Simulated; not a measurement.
# Magnetic order in a calculation of EuSi₂

EuSi₂, hexagonal, space group P6/mmm (No. 191). Collinear spins, LDA+U. Arrows show the moments; their direction in space is only a way to draw them. Other atoms are drawn small. Thin lines mark a cell that repeats in the calculation.

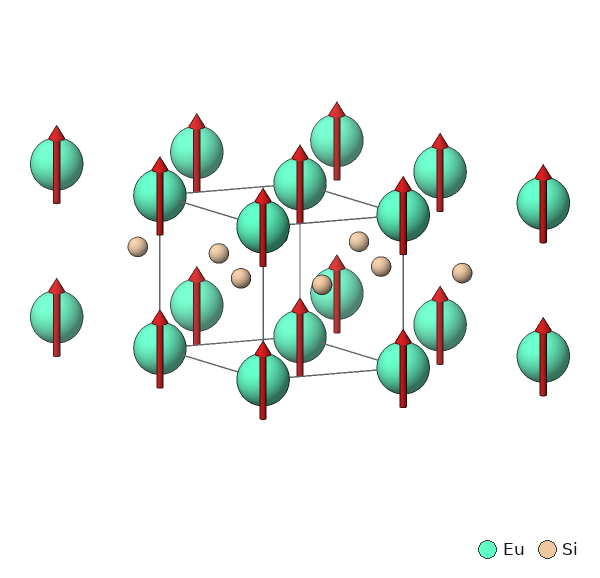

The Eu atoms carry 6.87 μB each, as the program attributes them to the atoms. The cell that ran holds one such atom, so the moments of all Eu atoms are parallel by construction. One run doesn't tell whether another order has a lower energy.

Cost of the run (SCF, LDA+U, spin-polarised, EuSi2, 3 atoms, k-mesh 10×10×8, cutoff 420 eV): 9.3 s of wall time on 2 threads of Arm Neoverse V2, shared host.
